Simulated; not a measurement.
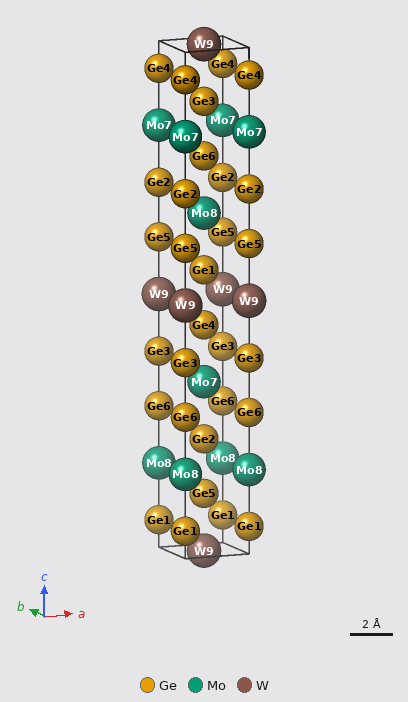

**Figure 1.** The structure as given in the input (spheres-only view of the cell 2 times as large as that of the calculation, set on its symmetry axes, seen slightly off an axis; atoms are numbered from 1 in the order of the input). An atom can appear more than once, as a periodic image.

## Single-point calculation of Ge$_{6}$Mo$_{2}$W

The run: single-point calculation of Ge$_{6}$Mo$_{2}$W (9 atoms in the cell). Method and program: DFT, PBE, dispersion d3bj, plane waves, PAW, no spin polarisation.

The structure was made by a generator, so it may or may not be a known phase. Figures and captions count atoms from 1; the log counts them from 0 in places.

The input:
```yaml
crystal:
  lattice:
    - [-1.6688247064, 1.6688247064, 12.4577420596]
    - [1.6688247064, -1.6688247064, 12.4577420596]
    - [1.6688247064, 1.6688247064, -12.4577420596]
  atoms:
    - { symbol: Ge, position: [0.0543160423, 0.0543160423, 0.0] }
    - { symbol: Ge, position: [0.72065299, 0.72065299, 0.0] }
    - { symbol: Ge, position: [0.3871119417, 0.3871119417, 0.0] }
    - { symbol: Ge, position: [0.9456839577, 0.9456839577, 0.0] }
    - { symbol: Ge, position: [0.6128880583, 0.6128880583, 0.0] }
    - { symbol: Ge, position: [0.27934701, 0.27934701, 0.0] }
    - { symbol: Mo, position: [0.8334668102, 0.8334668102, 0.0] }
    - { symbol: Mo, position: [0.1665331898, 0.1665331898, 0.0] }
    - { symbol: W, position: [0.5, 0.5, 0.0] }
basis:
  ecutwfc: 420
kpoints:
  mp_grid: { grid: [5, 5, 5] }
hamiltonian:
  xc: pbe
  dispersion: d3bj
scf:
  occupations: { method: gaussian, width: 0.001 }
output:
  forces: true
  eigenvalues: true
  stress: true
```

Machine: 4 threads of Intel Xeon @ 2.70GHz, 189 GiB of memory available, shared host.

Launch command:
```bash
dft run input.yaml --threads 4 --pin off --max-ram 8192MiB --backend cpu --events-out ev --progress --plain --runs-dir out
```

The program's output:
```
basis.fft_grid_basis auto: the FFT boxes are laid along the combinations [[1, 0, 1], [0, 1, 1], [0, 0, 1]] of the cell's own vectors, 3.338, 3.338 and 12.679 Å long. The dense box has 24×24×90 points. Along the cell's own vectors, as sized, it would have 90×90×90, 14.06 times as many. Of the 16 symmetry operations that the crystal satisfies within crystal.symmetry.tolerance (time reversal apart; of a slab, those that keep its plane) the dense box along the cell's own vectors carries 16, and the one as laid loses 12 of those. basis.fft_grid_basis: typed keeps the cell's own vectors: state it where this run's energies or levels are differenced outside the engine with another run's, or held beside a run that keeps those vectors.
Engine: dft, x86_64-unknown-linux-gnu
Pseudopotentials: kind: paw
Pseudopotential: Ge, paw, valence charge 14, recommended cutoff 420 eV (normal), Ge.paw
Pseudopotential: Mo, paw, valence charge 14, recommended cutoff 420 eV (normal), Mo.paw
Pseudopotential: W, paw, valence charge 14, recommended cutoff 420 eV (normal), W.paw
Functional definition: PBE
  parameter kappa = 0.804
  parameter beta = 0.06672455060314922
  exchange = pbe_x(kappa = kappa, mu = beta*pi^2/3)
  correlation = pbe_c(beta = beta)
Crystal: 9 atoms, lattice volume = 138.778 Å³
Basis set: ecut = 420 eV, 2725 PW (Γ), FFT grids on a1+a3, a2+a3, a3, exchange–correlation on 48×48×180 points (8 copies of the dense FFT grid, shifted against one another)
Bands: 76, of which v1, the nominal top of the filled ones, is band 63 counted from 1 (62 counted from 0)
Symmetry: 16 space group operations
Space group: I4/mmm (ITA 139), of the structure as read, at distance tolerance 5.2e-5 Å
k-points: 18 of 125
Non-local potential: Ge, projectors of the file, l = 0: 2, l = 1: 2, l = 2: 3, l = 3: 1
Non-local potential: Mo, projectors of the file, l = 0: 3, l = 1: 2, l = 2: 2, l = 3: 1
Non-local potential: W, projectors of the file, l = 0: 3, l = 1: 2, l = 2: 2, l = 3: 1
PAW form: soft (Blöchl's): semilocal exchange-correlation on the pseudo side does not see the compensation charge
PAW one-centre angular grid: Ge, 590 points (default); XC on 64 Gauss nodes
PAW one-centre angular grid: Mo, 590 points (default); XC on 64 Gauss nodes
PAW one-centre angular grid: W, 590 points (default); XC on 64 Gauss nodes
Initial density: superposition of atomic densities (neutral atoms: chi_scale 0, normalization atom), corrected by the library's trained network
Initial wavefunctions: pseudopotential atomic-orbital guess
Functional: x = pbe(κ = 0.804, μ = 0.2195149727645171), c = pbe(β = 0.06672455060314922)
SCF iter   1: F=—  HF=-46072.048503 eV  |F-HF|=—  |Δ(HF+E_count)|=         —  Δρ=3.92e-3  dr2=4.50e-2  ethr=1.77e-3  ⟨swp⟩=6.0  Hψ=5438  notcnv=0  defer=10
preconditioner: auto → Resta (q_TF=auto, 2.685 Å⁻¹)  ε∞=3.8  [insulator: Δε(μ)=0.064 eV  Ē_g=19.167 eV  σ=0.001 eV  W_gap=0.75  n_scr=46 (ndim 8)  ℏωp=31.8 eV  f_vac=0.000  D(μ)=28.76/eV (n_scr^D=548)  ε∞_Penn≈3.8]
SCF iter   2: F=—  HF=-46072.046638 eV  |F-HF|=—  |Δ(HF+E_count)|=   1.87e-3  Δρ=2.01e-3  dr2=8.51e-3  ethr=3.57e-5  ⟨swp⟩=1.9  Hψ=1676  notcnv=0  defer=106
SCF iter   3: F=—  HF=-46072.046564 eV  |F-HF|=—  |Δ(HF+E_count)|=   7.43e-5  Δρ=3.11e-4  dr2=1.79e-4  ethr=6.75e-6  ⟨swp⟩=2.0  Hψ=1559  notcnv=0  defer=78
automatic band count: iteration 3 solves 73 bands in place of 76: the levels show a gap, and the empty bands left out lie too high to hold charge; the band table lists the bands solved (type scf.n_extra_bands for more)
SCF iter   4: F=—  HF=-46072.046541 eV  |F-HF|=—  |Δ(HF+E_count)|=   2.27e-5  Δρ=1.02e-4  dr2=8.40e-6  ethr=1.42e-7  ⟨swp⟩=2.0  Hψ=2256  notcnv=0  defer=78
SCF iter   5: F=—  HF=-46072.046497 eV  |F-HF|=—  |Δ(HF+E_count)|=   4.35e-5  Δρ=2.62e-5  dr2=9.13e-7  ethr=6.67e-9  ⟨swp⟩=2.0  Hψ=2098  notcnv=0  defer=78
SCF iter   6: F=-46072.046497 eV  HF=-46072.046497 eV  |F-HF|=9.33e-9  |Δ(HF+E_count)|=   3.03e-8  Δρ=7.11e-6  dr2=3.43e-8  ethr=7.94e-11  ⟨swp⟩=8.0  Hψ=4597  notcnv=0
SCF 1 converged in 6 iterations: F = -46072.046497 eV  dr2 = 3.43e-8
  greatest PAW one-centre occupation: 0.999 electrons in one spin orbital (limit 2), on the W atom at site 8 (counted from 0), in its partial waves of l = 0
```

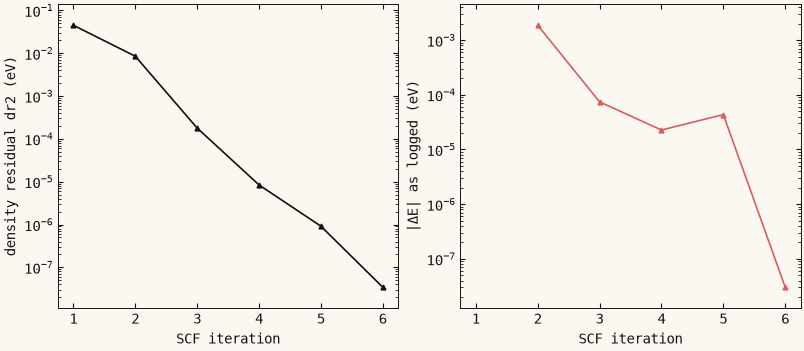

**Figure 2.** Convergence of the self-consistent field: density residual dr2 and size of the energy change against the SCF iteration. The residual falls at every step.

```
SCF converged after 6 iterations
Free energy (F): -46072.046497 eV
Harris-Foulkes:  -46072.046497 eV  (|F-HF|=9.33e-9)
Internal energy: -46072.046483 eV  (E = F + TS)
E sigma→0 (E₀):  -46072.046490 eV
Entropy (-TS):   -0.000014 eV (-0.002 meV/atom)
Fermi energy:    16.838355 eV
--- Per-component energies (eV) ---
  E_band       = -600.402097
  E_kinetic    = 2010.452321
  E_local      = -13946.756201  (includes V_loc(G=0)·N_el)
  E_nonlocal   = 2801.254319
  E_hartree    = 5960.394918
  E_xc         = -1092.708532
  E_vxc        = -1092.304021  (∫ρ·V_xc dr)
  E_paw        = -27087.039611  (= ΣΔE_a)
  E_vpaw       = -2293.844049  (= ΣTr[D̂ρ^β])
  E_aug_tail   = 0.001967  (compensation charges beyond the density's cutoff)
  E_ewald      = -14712.960959
  E_disp       = -4.684706  (pairwise vdW)
  E_smearing   = -0.000014  (= −TS)
  E_closure    = -0.000000  (closes the sum)
  Σ components = -46072.046497   (vs F -46072.046497, Δ=0.00e0)
--- Forces (eV/Å), atoms counted from 1 ---
  atom   1  Ge     0.00000000     0.00000000    -0.07021577
  atom   2  Ge     0.00000000    -0.00000000    -0.00308506
  atom   3  Ge     0.00000000    -0.00000000     0.03385118
  atom   4  Ge    -0.00000000    -0.00000000     0.07021577
  atom   5  Ge    -0.00000000     0.00000000    -0.03385118
  atom   6  Ge    -0.00000000     0.00000000     0.00308506
  atom   7  Mo    -0.00000000    -0.00000000    -0.03362363
  atom   8  Mo     0.00000000    -0.00000000     0.03362363
  atom   9  W      0.00000000     0.00000000    -0.00000000
  max |Σ_I F_I| component: 6.94e-18 eV/Å
--- Stress (GPa, compression-positive) ---
       -5.544561       0.000000       0.000000
        0.000000      -5.544561       0.000000
        0.000000       0.000000      -6.757051
  P = ⅓ Tr σ = -5.9487 GPa (-59.487 kbar)
--- Band table (eV; the first three rows and the last of 18) ---
  k-point 0: bands = ["-57.1155", "-44.0792", "-44.0791", "-21.3609", "-21.3594", "-21.3594", "-18.1827", "-18.1780", "-18.1573", "-18.1573", "-18.1573", "-18.1573", "-7.9544", "-7.9431", "-7.9182", "-7.9146", "-7.9109", "-7.9092", "-7.9050", "-7.9050", "-7.9050", "-7.9042", "-7.8977", "-7.8977", "-7.8840", "-7.8693", "-7.8693", "-7.8394", "-7.8276", "-7.8253", "-7.8253", "-7.8201", "-7.8155", "-7.7994", "-7.7994", "-7.7928", "-7.7907", "-7.7907", "-7.7893", "-7.7872", "-7.7821", "-7.7781", "3.2667", "4.2597", "4.3429", "7.3384", "7.5439", "10.8884", "11.9461", "13.9823", "14.0861", "14.2198", "14.5281", "14.5281", "15.2747", "15.2767", "15.3251", "15.3251", "15.3896", "15.3896", "17.1749", "17.1895", "17.6034", "17.6034", "17.6077", "17.6304", "17.7579", "17.7579", "17.8102", "19.3898", "20.3036", "20.3036", "20.3110"]
  k-point 1: bands = ["-57.1126", "-44.0722", "-44.0722", "-21.4039", "-21.4012", "-21.3505", "-18.2089", "-18.2087", "-18.2050", "-18.2049", "-18.1689", "-18.1659", "-7.9416", "-7.9350", "-7.9289", "-7.9226", "-7.9215", "-7.9192", "-7.9128", "-7.9021", "-7.8969", "-7.8929", "-7.8834", "-7.8793", "-7.8768", "-7.8732", "-7.8613", "-7.8371", "-7.8356", "-7.8266", "-7.8245", "-7.8201", "-7.8173", "-7.8087", "-7.8069", "-7.7898", "-7.7867", "-7.7858", "-7.7829", "-7.7823", "-7.7746", "-7.7715", "4.3843", "5.2842", "5.3327", "8.0804", "8.1930", "10.9444", "11.6489", "12.8046", "12.8460", "12.8707", "12.9843", "13.1685", "14.4605", "14.7039", "15.0423", "15.0569", "15.2012", "15.2173", "15.4444", "15.5043", "15.5840", "17.6695", "17.7029", "18.0614", "18.1662", "18.3711", "19.9078", "20.1016", "20.2491", "20.3456", "20.4471"]
  k-point 2: bands = ["-57.1080", "-44.0611", "-44.0611", "-21.4691", "-21.4681", "-21.3351", "-18.2830", "-18.2827", "-18.2815", "-18.2813", "-18.1492", "-18.1488", "-7.9460", "-7.9250", "-7.9210", "-7.9185", "-7.9155", "-7.9133", "-7.9109", "-7.8930", "-7.8913", "-7.8842", "-7.8759", "-7.8727", "-7.8573", "-7.8533", "-7.8421", "-7.8329", "-7.8302", "-7.8230", "-7.8227", "-7.8160", "-7.8090", "-7.8082", "-7.8022", "-7.8004", "-7.7998", "-7.7919", "-7.7872", "-7.7853", "-7.7783", "-7.7673", "6.8234", "7.2909", "7.3513", "8.7992", "8.8030", "10.5040", "11.0998", "11.1035", "11.5241", "11.5904", "12.5269", "12.5605", "13.7359", "13.8989", "13.9520", "14.3086", "14.5671", "14.6012", "14.7083", "14.7716", "15.3472", "16.8900", "17.0116", "18.2919", "18.5223", "19.0587", "19.3222", "19.7001", "19.8492", "19.8887", "20.1646"]
  k-point 17: bands = ["-57.1140", "-44.0757", "-44.0756", "-21.4075", "-21.3555", "-21.3552", "-18.2129", "-18.2128", "-18.1754", "-18.1717", "-18.1523", "-18.1523", "-7.9584", "-7.9214", "-7.9203", "-7.9166", "-7.9148", "-7.9139", "-7.9107", "-7.9091", "-7.9023", "-7.8960", "-7.8948", "-7.8909", "-7.8903", "-7.8805", "-7.8713", "-7.8374", "-7.8370", "-7.8228", "-7.8131", "-7.8127", "-7.8086", "-7.8082", "-7.8059", "-7.8034", "-7.7944", "-7.7884", "-7.7812", "-7.7805", "-7.7779", "-7.7656", "3.9965", "4.2238", "5.4773", "6.8806", "9.4033", "9.4458", "12.2435", "12.5826", "12.5874", "13.8174", "13.9022", "14.7290", "14.8885", "14.9306", "15.0476", "15.0532", "15.3668", "15.5907", "16.1261", "16.1989", "16.5469", "16.8379", "17.4200", "17.6559", "18.5280", "18.6548", "18.7139", "20.3165", "20.4531", "20.7667", "21.0377"]
```

Key numbers:

| quantity | value |
| --- | --- |
| outcome | converged |
| space group (tolerance 0.01 Å) | I4/mmm (139) |
| electrons treated | 126 |
| free energy | −46072.0465 eV |
| Fermi energy | 16.838 eV |
| gap on the k-point mesh | none (metallic) |
| pressure | −5.95 GPa |
| largest force (length of the vector) | 0.070 eV/Å |
| wall time | 3.8 s (CPU time 13 s) |
| peak memory | 0.67 GiB |

Settings chosen away from the usual ones: kpoints.mp_grid.grid set to [5, 5, 5] (from [16, 16, 16]); scf.occupations.method set to gaussian (from fermi_dirac); scf.occupations.width set to 0.001 (from 0.15); hamiltonian.dispersion set to d3bj. These settings are looser than, or depart from, a standard set-up, so the numbers are not reference values for this system. Spin–orbit coupling is left out, which matters for W.
